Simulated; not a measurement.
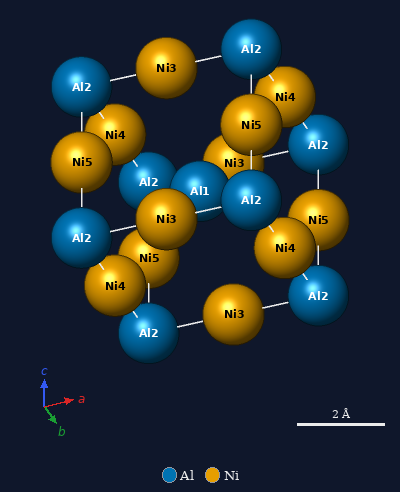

Figure 1. The starting structure (spheres-only view of the cell of the calculation, seen at an oblique angle; atoms are numbered from 1 in the order of the input). An atom can appear more than once, as a periodic image.

**Geometry relaxation, with input and output: Al2Ni3**

The run: geometry relaxation of Al2Ni3 (Pm-3m, 5 atoms in the cell). Method and program: DFT PBE, scalar-relativistic, plane waves, PAW, no spin polarisation.

The structure was made by a generator, so it may or may not be a known phase. Figures and captions count atoms from 1; the log counts them from 0 in places.

### The input
```yaml
crystal:
  lattice:
    - [4.2247622619, 0.0, 0.0]
    - [0.0, 4.2247622619, 0.0]
    - [0.0, 0.0, 4.2247622619]
  atoms:
    - { symbol: Al, position: [0.5, 0.5, 0.5] }
    - { symbol: Al, position: [0.0, 0.0, 0.0] }
    - { symbol: Ni, position: [0.5, 0.0, 0.0] }
    - { symbol: Ni, position: [0.0, 0.5, 0.0] }
    - { symbol: Ni, position: [0.0, 0.0, 0.5] }
basis:
  ecutwfc: 420
kpoints:
  mp_grid: { grid: [10, 10, 10] }
hamiltonian:
  xc: pbe
scf:
  occupations: { method: gaussian, width: 0.1 }
output:
  forces: true
  stress: true
  eigenvalues: true
  write_density: true
  write_potential: true
  elf: true
  volumetric_format: npy
relax:
  adjacent_minimum: "off"
  f_tol: 0.01
  max_steps: 80
  cell: { stress_tol: 0.05 }
```

Launch command:
```bash
dft run input.yaml --threads 1 --pin off --max-ram 2560MiB --backend cpu --events-out ev --progress --plain --runs-dir out
```

### The program's output
```
Engine: dft, x86_64-unknown-linux-gnu
Pseudopotentials: kind: paw
Pseudopotential: Al, paw, valence charge 3, recommended cutoff 420 eV (normal), Al.paw
Pseudopotential: Ni, paw, valence charge 18, recommended cutoff 420 eV (normal), Ni.paw
Functional definition: PBE
  parameter kappa = 0.804
  parameter beta = 0.06672455060314922
  exchange = pbe_x(kappa = kappa, mu = beta*pi^2/3)
  correlation = pbe_c(beta = beta)
Crystal: 5 atoms, lattice volume = 75.406 Å³
Basis set: ecut = 420 eV, 1419 PW (Γ), exchange–correlation on 60×60×60 points (8 copies of the dense FFT grid, shifted against one another)
Bands: 36, of which v1, the nominal top of the filled ones, is band 30 counted from 1 (29 counted from 0)
Symmetry: 48 space group operations
Space group: Pm-3m (ITA 221), of the structure as read, at distance tolerance 4.2e-5 Å
k-points: 56 of 1000
Non-local potential: Al, projectors of the file, l = 0: 2, l = 1: 2, l = 2: 1
Non-local potential: Ni, projectors of the file, l = 0: 3, l = 1: 2, l = 2: 3, l = 3: 1
PAW form: soft (Blöchl's): semilocal exchange-correlation on the pseudo side does not see the compensation charge
PAW one-centre angular grid: Al, 110 points (default); XC on 64 Gauss nodes
PAW one-centre angular grid: Ni, 590 points (default); XC on 64 Gauss nodes
Initial density: superposition of atomic densities (neutral atoms: chi_scale 0, normalization atom), corrected by the library's trained network
Initial wavefunctions: pseudopotential atomic-orbital guess
Functional: x = pbe(κ = 0.804, μ = 0.2195149727645171), c = pbe(β = 0.06672455060314922)
SCF iter   1: F=—  HF=-18591.805257 eV  |F-HF|=—  |Δ(HF+E_count)|=         —  Δρ=4.40e-3  dr2=6.89e-3  ethr=1.77e-3  ⟨swp⟩=6.4  Hψ=8274  notcnv=0  defer=1
preconditioner: auto → Kerker (q_TF=auto, 2.626 Å⁻¹)  [metal: Δε(μ)=0.011 eV  Ē_g=5.431 eV  σ=0.100 eV  W_gap=0.06  n_scr=26 (ndim 8)  ℏωp=25.7 eV  f_vac=0.000  D(μ)=2.16/eV (n_scr^D=18)]
SCF iter   2: F=—  HF=-18591.803964 eV  |F-HF|=—  |Δ(HF+E_count)|=   1.29e-3  Δρ=2.20e-3  dr2=3.05e-3  ethr=1.15e-5  ⟨swp⟩=2.0  Hψ=3123  notcnv=0  defer=1
SCF iter   3: F=—  HF=-18591.803475 eV  |F-HF|=—  |Δ(HF+E_count)|=   4.88e-4  Δρ=8.25e-4  dr2=6.12e-4  ethr=5.08e-6  ⟨swp⟩=1.6  Hψ=2199  notcnv=0  defer=3
SCF iter   4: F=—  HF=-18591.803349 eV  |F-HF|=—  |Δ(HF+E_count)|=   1.27e-4  Δρ=2.43e-4  dr2=9.52e-5  ethr=1.02e-6  ⟨swp⟩=2.2  Hψ=2838  notcnv=0  defer=3
SCF iter   5: F=—  HF=-18591.803301 eV  |F-HF|=—  |Δ(HF+E_count)|=   4.77e-5  Δρ=6.54e-5  dr2=2.02e-6  ethr=1.59e-7  ⟨swp⟩=2.0  Hψ=2860  notcnv=0  defer=3
SCF iter   6: F=—  HF=-18591.803301 eV  |F-HF|=—  |Δ(HF+E_count)|=   1.98e-7  Δρ=1.56e-5  dr2=1.23e-7  ethr=3.37e-9  ⟨swp⟩=2.0  Hψ=3411  notcnv=0  defer=3
SCF iter   7: F=-18591.803301 eV  HF=-18591.803301 eV  |F-HF|=4.05e-9  |Δ(HF+E_count)|=   9.08e-9  Δρ=3.59e-6  dr2=8.39e-9  ethr=1.67e-10  ⟨swp⟩=11.5  Hψ=13589  notcnv=0
SCF 1 converged in 7 iterations: F = -18591.803301 eV  dr2 = 8.39e-9
  greatest PAW one-centre occupation: 1.001 electrons in one spin orbital (limit 2), on the Ni atom at site 4 (counted from 0), in its partial waves of l = 1
relax step   1: F+E_penalty+E_count = -18591.80330094 eV  Δ(F+E_penalty+E_count) = +0.000e0 eV  max|allowed force component| = 2.066e-29 eV/Å  Δτ_max = 0.0000 Å  P = -0.061 GPa  Ω = 75.406 Å³  (7 SCF iters, dr2 threshold 1.00e-7 eV, accepted)
Crystal: 5 atoms, lattice volume = 75.378 Å³
Initial density: handed on by an earlier stage of this run
Initial wavefunctions: those handed on with the density
iter 1 solved again at ethr=2.47e-9 eV; its pass at ethr=3.10e-3 eV (dr2=1.48e-6 eV) is discarded
SCF iter   1: F=—  HF=-18591.803338 eV  |F-HF|=—  |Δ(HF+E_count)|=         —  Δρ=2.88e-5  dr2=1.58e-6  ethr=2.47e-9  ⟨swp⟩=2.0  Hψ=8943  notcnv=0
preconditioner: auto → Kerker (q_TF=auto, 2.626 Å⁻¹)  [metal: Δε(μ)=0.011 eV  Ē_g=5.441 eV  σ=0.100 eV  W_gap=0.06  n_scr=26 (ndim 8)  ℏωp=25.7 eV  f_vac=0.000  D(μ)=2.17/eV (n_scr^D=18)]
SCF iter   2: F=—  HF=-18591.803318 eV  |F-HF|=—  |Δ(HF+E_count)|=   2.03e-5  Δρ=1.79e-5  dr2=5.88e-7  ethr=2.47e-9  ⟨swp⟩=2.0  Hψ=2800  notcnv=0
SCF iter   3: F=—  HF=-18591.803317 eV  |F-HF|=—  |Δ(HF+E_count)|=   1.39e-7  Δρ=6.60e-6  dr2=6.74e-8  ethr=9.80e-10  ⟨swp⟩=1.5  Hψ=2178  notcnv=0
SCF iter   4: F=—  HF=-18591.803317 eV  |F-HF|=—  |Δ(HF+E_count)|=   1.65e-8  Δρ=2.25e-6  dr2=9.71e-9  ethr=1.12e-10  ⟨swp⟩=2.1  Hψ=2709  notcnv=0
iter 5 did not close the SCF: its close was put off for the readings that it lacked (scf_convergence_deferred on its scf_iter line)
SCF iter   5: F=-18591.803317 eV  HF=-18591.803317 eV  |F-HF|=2.87e-9  |Δ(HF+E_count)|=   2.30e-9  Δρ=2.29e-6  dr2=3.20e-9  ethr=1.62e-11  ⟨swp⟩=2.1  Hψ=2876  notcnv=0
SCF iter   6: F=-18591.803317 eV  HF=-18591.803317 eV  |F-HF|=1.09e-10  |Δ(HF+E_count)|=  5.42e-10  Δρ=3.22e-7  dr2=1.52e-10  ethr=5.33e-12  ⟨swp⟩=5.0  Hψ=11217  notcnv=0
SCF 2 converged in 6 iterations: F = -18591.803317 eV  dr2 = 1.52e-10
relax step   2: F+E_penalty+E_count = -18591.80331740 eV  Δ(F+E_penalty+E_count) = -1.646e-5 eV  max|allowed force component| = 2.761e-29 eV/Å  Δτ_max = 0.0000 Å  P = -0.026 GPa  Ω = 75.378 Å³  energy of the carried Pulay correction = +8.935e-6 eV  (6 SCF iters, dr2 threshold 9.18e-9 eV, accepted)
Initial wavefunctions: pseudopotential atomic-orbital guess (no wavefunctions were taken with the density)
iter 1 solved again at ethr=1.64e-7 eV; its pass at ethr=3.10e-3 eV (dr2=9.82e-5 eV) is discarded
SCF iter   1: F=—  HF=-18591.803337 eV  |F-HF|=—  |Δ(HF+E_count)|=         —  Δρ=8.56e-6  dr2=5.36e-8  ethr=1.64e-7  ⟨swp⟩=3.0  Hψ=13265  notcnv=0
eigensolver tolerance schedule: the retry pair's looser diagonalisation over-reported the residual by 1832.57 of it (diagonalisation noise at 0.11 of the residual, at the tolerance the schedule requests for it); recorded, not acted on — ethr = c·dr2/N_el stays at c = 1.0e-1
preconditioner: auto → Kerker (q_TF=auto, 2.626 Å⁻¹)  [metal: Δε(μ)=0.011 eV  Ē_g=5.440 eV  σ=0.100 eV  W_gap=0.06  n_scr=26 (ndim 8)  ℏωp=25.7 eV  f_vac=0.000  D(μ)=2.17/eV (n_scr^D=18)]
SCF iter   2: F=—  HF=-18591.803317 eV  |F-HF|=—  |Δ(HF+E_count)|=   1.98e-5  Δρ=5.01e-6  dr2=1.10e-8  ethr=8.93e-11  ⟨swp⟩=2.8  Hψ=4111  notcnv=0
SCF iter   3: F=—  HF=-18591.803317 eV  |F-HF|=—  |Δ(HF+E_count)|=  8.29e-10  Δρ=2.66e-6  dr2=3.39e-9  ethr=1.83e-11  ⟨swp⟩=1.0  Hψ=2016  notcnv=0
SCF iter   4: F=—  HF=-18591.803317 eV  |F-HF|=—  |Δ(HF+E_count)|=  1.78e-10  Δρ=1.38e-6  dr2=1.07e-9  ethr=5.64e-12  ⟨swp⟩=1.0  Hψ=2019  notcnv=0
SCF iter   5: F=—  HF=-18591.803317 eV  |F-HF|=—  |Δ(HF+E_count)|=  5.82e-11  Δρ=6.66e-7  dr2=3.18e-10  ethr=1.79e-12  ⟨swp⟩=1.2  Hψ=2028  notcnv=0
SCF iter   6: F=—  HF=-18591.803317 eV  |F-HF|=—  |Δ(HF+E_count)|=  1.09e-11  Δρ=5.42e-7  dr2=2.04e-10  ethr=1.00e-12  ⟨swp⟩=1.0  Hψ=2016  notcnv=0
SCF iter   7: F=—  HF=-18591.803317 eV  |F-HF|=—  |Δ(HF+E_count)|=  2.18e-11  Δρ=3.53e-7  dr2=8.88e-11  ethr=1.00e-12  ⟨swp⟩=1.0  Hψ=2016  notcnv=0
SCF iter   8: F=—  HF=-18591.803317 eV  |F-HF|=—  |Δ(HF+E_count)|=    0.00e0  Δρ=3.07e-7  dr2=6.58e-11  ethr=1.00e-12  ⟨swp⟩=4.6  Hψ=7481  notcnv=0
SCF iter   9: F=-18591.803317 eV  HF=-18591.803317 eV  |F-HF|=3.64e-11  |Δ(HF+E_count)|=    0.00e0  Δρ=2.15e-7  dr2=3.30e-11  ethr=1.00e-12  ⟨swp⟩=4.9  Hψ=7721  notcnv=0
SCF 3 converged in 9 iterations: F = -18591.803317 eV  dr2 = 3.30e-11
  greatest PAW one-centre occupation: 1.001 electrons in one spin orbital (limit 2), on the Ni atom at site 2 (counted from 0), in its partial waves of l = 1
relax step   3: F+E_penalty+E_count = -18591.80331740 eV  Δ(F+E_penalty+E_count) = -3.638e-11 eV  max|allowed force component| = 8.415e-29 eV/Å  Δτ_max = 0.0000 Å  P = -0.026 GPa  Ω = 75.378 Å³  stress off target by 2.58e-2 GPa  SCF on the basis re-selected at this cell (its energy is not comparable with the rows above)  (9 SCF iters)
```

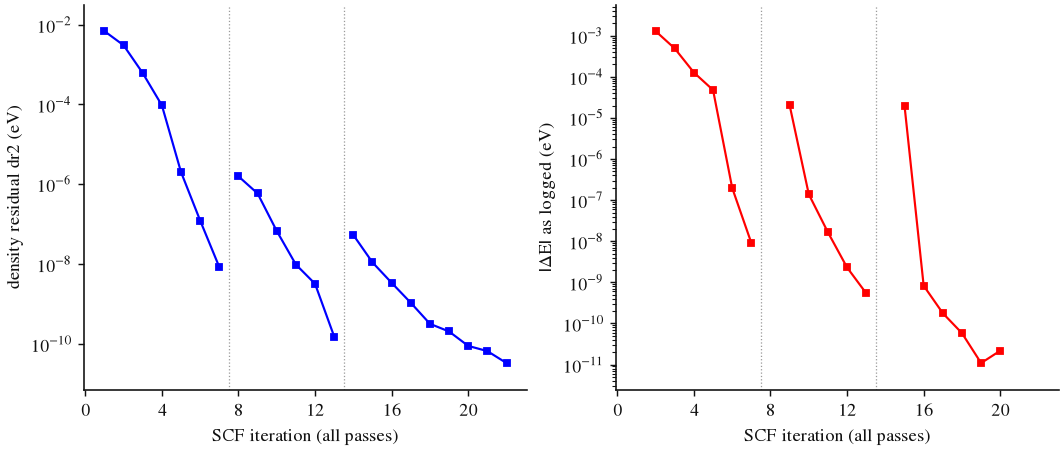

Figure 2. Convergence of the self-consistent field: density residual dr2 and size of the energy change against the SCF iteration. The dotted lines part the SCF passes of the relaxation: geometry steps, rejected trials and re-solves on a re-selected basis. The passes take 7, 6 and 9 iterations.

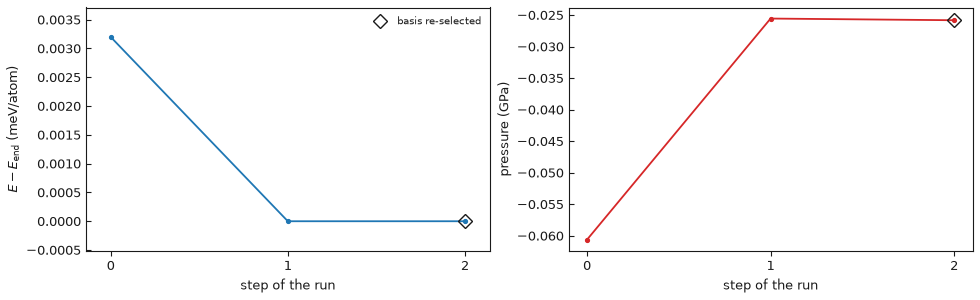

Figure 3. Progress of the relaxation, step by step (the first geometry is step 0 here and step 1 in the log). The energy falls by next to nothing (0.0 meV per atom) in 1 geometry step. All forces vanish by symmetry, so only the cell relaxes. The pressure goes from −0.06 to −0.03 GPa. No atom moves by more than 0.005 Å. The cell stays as it was. The space group stays Pm-3m (No. 221). A last SCF at the same geometry on a re-selected plane-wave basis shifts the energy by next to nothing (0.0 meV per atom).

```
basis re-selected at this cell: Δ(F+E_penalty+E_count) = -3.638e-11 eV, ΔP = -0.000 GPa vs the last step (what re-selecting the basis moved, of the pressure what is left beyond the Pulay correction that the steps carried, after the strain that the cell walked since its last selection, with what the two solves' SCF thresholds leave and, on support functions, any second-order correction that the steps lacked; it is no measure of the basis error at this ecutwfc). This SCF's stress stands 2.58e-2 GPa from its target on what of the cell is left free (relax.cell.stress_tol is 5.00e-2 GPa) and its largest allowed force component is 8.41e-29 eV/Å (relax.f_tol is 1.00e-2 eV/Å): within both
SCF converged after 9 iterations
Free energy (F): -18591.803317 eV
Harris-Foulkes:  -18591.803317 eV  (|F-HF|=3.64e-11)
Internal energy: -18591.792446 eV  (E = F + TS)
E sigma→0 (E₀):  -18591.797882 eV
Entropy (-TS):   -0.010871 eV (-2.174 meV/atom)
Fermi energy:    10.475761 eV
--- Per-component energies (eV) ---
  E_band       = -1212.347957
  E_kinetic    = 900.179536
  E_local      = -14241.899654  (includes V_loc(G=0)·N_el)
  E_nonlocal   = 1952.146726
  E_hartree    = 6091.968162
  E_xc         = -329.855763
  E_vxc        = -380.321951  (∫ρ·V_xc dr)
  E_paw        = -5847.412967  (= ΣΔE_a)
  E_vpaw       = -1626.390246  (= ΣTr[D̂ρ^β])
  E_aug_tail   = 0.001727  (compensation charges beyond the density's cutoff)
  E_ewald      = -7116.920212
  E_smearing   = -0.010871  (= −TS)
  E_closure    = 0.000000  (closes the sum)
  Σ components = -18591.803317   (vs F -18591.803317, Δ=0.00e0)
--- Forces (eV/Å), atoms counted from 1 ---
  atom   1  Al     0.00000000     0.00000000     0.00000000
  atom   2  Al     0.00000000    -0.00000000    -0.00000000
  atom   3  Ni     0.00000000     0.00000000     0.00000000
  atom   4  Ni    -0.00000000     0.00000000    -0.00000000
  atom   5  Ni    -0.00000000     0.00000000     0.00000000
  max |Σ_I F_I| component: 8.41e-29 eV/Å
--- Stress (GPa, compression-positive) ---
       -0.025817      -0.000000      -0.000000
       -0.000000      -0.025817       0.000000
       -0.000000       0.000000      -0.025817
  P = ⅓ Tr σ = -0.0258 GPa (-0.258 kbar)
--- Band table (eV; the first three rows and the last of 56) ---
  k-point 0: bands = ["-92.3591", "-92.3576", "-92.3576", "-53.1451", "-53.1451", "-53.1451", "-52.6084", "-52.6084", "-52.6084", "-52.6063", "-52.6063", "-52.6063", "1.3249", "5.6416", "7.6839", "7.6839", "7.6839", "8.2872", "8.2872", "8.6419", "8.6419", "9.2534", "9.2534", "9.2534", "9.3769", "9.3769", "9.3769", "9.6297", "9.6297", "9.6297", "10.0099", "12.4166", "13.3293", "13.3293", "15.4734", "15.4734"]
  k-point 1: bands = ["-92.3591", "-92.3576", "-92.3576", "-53.1453", "-53.1450", "-53.1450", "-52.6085", "-52.6084", "-52.6084", "-52.6064", "-52.6064", "-52.6063", "1.4065", "5.6334", "7.6949", "7.6959", "7.6959", "8.0440", "8.3330", "8.5149", "8.6434", "8.9749", "8.9749", "9.2045", "9.3658", "9.4142", "9.4142", "9.6297", "9.9258", "9.9258", "9.9883", "12.5229", "13.3684", "13.7795", "15.3453", "15.3973"]
  k-point 2: bands = ["-92.3590", "-92.3577", "-92.3576", "-53.1458", "-53.1450", "-53.1450", "-52.6085", "-52.6082", "-52.6082", "-52.6066", "-52.6066", "-52.6064", "1.6473", "5.5238", "7.4489", "7.7245", "7.7324", "7.7324", "8.3716", "8.4616", "8.6479", "8.6584", "8.6584", "9.1523", "9.3361", "9.3788", "9.3788", "9.6298", "9.9238", "10.4453", "10.4453", "12.5761", "13.4913", "14.6879", "15.0803", "15.0803"]
  k-point 55: bands = ["-92.3579", "-92.3579", "-92.3579", "-53.1622", "-53.1396", "-53.1396", "-52.6152", "-52.6152", "-52.6152", "-52.6000", "-52.6000", "-52.6000", "5.7496", "5.9688", "5.9688", "5.9688", "6.1608", "8.6128", "8.6128", "8.6128", "8.6541", "8.6541", "8.6541", "8.7977", "8.7977", "8.7977", "9.5962", "9.5962", "9.7996", "9.7996", "9.7996", "11.0873", "11.2331", "11.2331", "11.2331", "21.1616"]
--- Relaxed structure (2 steps of the walk, 2 accepted, 1 SCFs on fresh bases) ---
  F+E_penalty+E_count = -18591.80331740 eV   max|allowed force component| = 8.415e-29 eV/Å   (the final SCF, on the basis selected at the relaxed cell)
  cell:  # Å, volume = 75.3782 Å³
    - [4.22424036698418, 6.018531076210112e-36, 6.018531076210112e-36]
    - [4.012354050806741e-36, 4.22424036698418, 0.0]
    - [2.0061770254033706e-36, 0.0, 4.22424036698418]
  atoms:
    - { symbol: Al, position: [0.5000000000000001, 0.5000000000000001, 0.5000000000000001] }
    - { symbol: Al, position: [-2.0775191459394596e-38, -3.338870055974132e-39, 2.2259133706494206e-39] }
    - { symbol: Ni, position: [0.5000000000000001, -3.338870055974076e-39, -3.338870055974076e-39] }
    - { symbol: Ni, position: [-3.561461393039067e-38, 0.5000000000000001, 3.709855617749031e-40] }
    - { symbol: Ni, position: [-3.5614613930390713e-38, -3.338870055974132e-39, 0.5000000000000001] }
```

### Trajectory as extended XYZ (Å, eV, eV/Å), 3 frames, from step=1 to step=3
```
5
Lattice="4.2248 0.0000 0.0000 0.0000 4.2248 0.0000 0.0000 0.0000 4.2248" Properties=species:S:1:pos:R:3:forces:R:3 step=1 energy=-18591.80330 pressure_GPa=-0.06
Al    2.1124    2.1124    2.1124    0.0000   0.0000   0.0000
Al    0.0000    0.0000    0.0000    0.0000   0.0000   0.0000
Ni    2.1124    0.0000    0.0000    0.0000   0.0000   0.0000
Ni    0.0000    2.1124    0.0000    0.0000   0.0000   0.0000
Ni    0.0000    0.0000    2.1124    0.0000   0.0000   0.0000
5
Lattice="4.2242 0.0000 0.0000 0.0000 4.2242 0.0000 0.0000 0.0000 4.2242" Properties=species:S:1:pos:R:3:forces:R:3 step=2 energy=-18591.80332 pressure_GPa=-0.03
Al    2.1121    2.1121    2.1121    0.0000   0.0000   0.0000
Al    0.0000    0.0000    0.0000    0.0000   0.0000   0.0000
Ni    2.1121    0.0000    0.0000    0.0000   0.0000   0.0000
Ni    0.0000    2.1121    0.0000    0.0000   0.0000   0.0000
Ni    0.0000    0.0000    2.1121    0.0000   0.0000   0.0000
5
Lattice="4.2242 0.0000 0.0000 0.0000 4.2242 0.0000 0.0000 0.0000 4.2242" Properties=species:S:1:pos:R:3:forces:R:3 step=3 energy=-18591.80332 pressure_GPa=-0.03
Al    2.1121    2.1121    2.1121    0.0000   0.0000   0.0000
Al    0.0000    0.0000    0.0000    0.0000   0.0000   0.0000
Ni    2.1121    0.0000    0.0000    0.0000   0.0000   0.0000
Ni    0.0000    2.1121    0.0000    0.0000   0.0000   0.0000
Ni    0.0000    0.0000    2.1121    0.0000   0.0000   0.0000
```

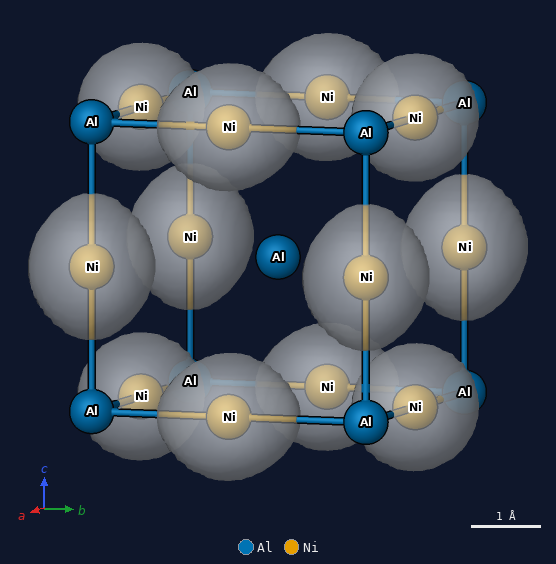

Figure 4. Isosurface of the valence electron density at 0.5 e/Å³ (grey), seen slightly off an axis. Sticks mark near contacts. The outline is the cell set on symmetry axes. At this value the density breaks into separate islands; it holds about 80 % of the electrons treated as valence (semicore included). It is pinched off along the Al–Ni (2.11 Å) contacts. On the grid the lowest density along these lines, outside the cores, is 0.4 e/Å³ (Al–Ni, 2.11 Å). In a PAW calculation such maps are meaningful between the atoms, not at the nuclei.

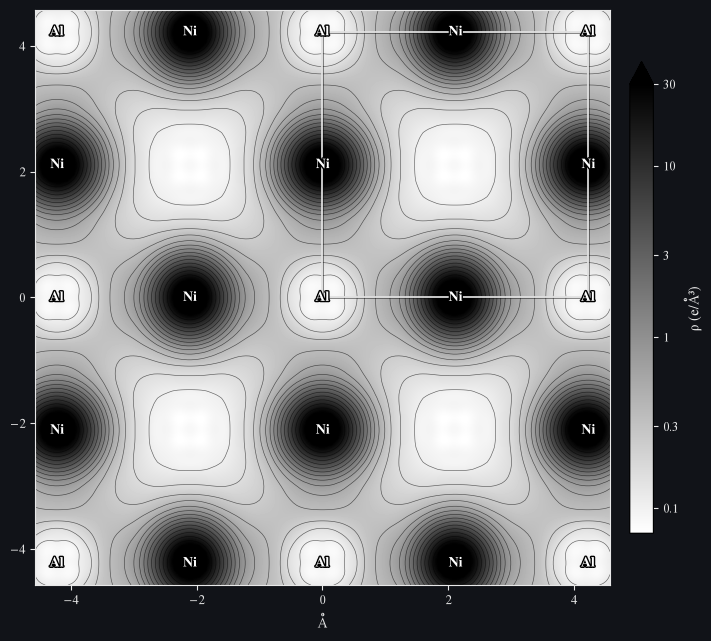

Figure 5. Valence charge density (pseudo) on the (010) plane of the conventional cell. Al–Ni (2.11 Å): ρ is about 0.51 e/Å³ halfway. Away from the nuclei the density in this plane falls to 0.07 e/Å³ at its lowest.

### Key numbers

| quantity | value |
| --- | --- |
| outcome | converged |
| space group (tolerance 0.01 Å) | Pm-3m (221) |
| electrons treated | 60 |
| free energy | −18591.8033 eV |
| Fermi energy | 10.476 eV |
| gap on the k-point mesh | none (metallic) |
| pressure | −0.03 GPa |
| final volume | 75.38 Å³ |
| largest force (length of the vector) at the end | under 0.001 eV/Å |
| final cell | a = 4.224 Å, b = 4.224 Å, c = 4.224 Å, α = 90.00°, β = 90.00°, γ = 90.00° |
| hardware | 1 thread of Intel Xeon @ 2.90GHz (Ice Lake), 16 GiB of memory available, shared host |
| wall time | 21 s |
| peak memory | 0.48 GiB |

### Remarks

The run has no spin polarisation, so a magnetic state may lie lower.
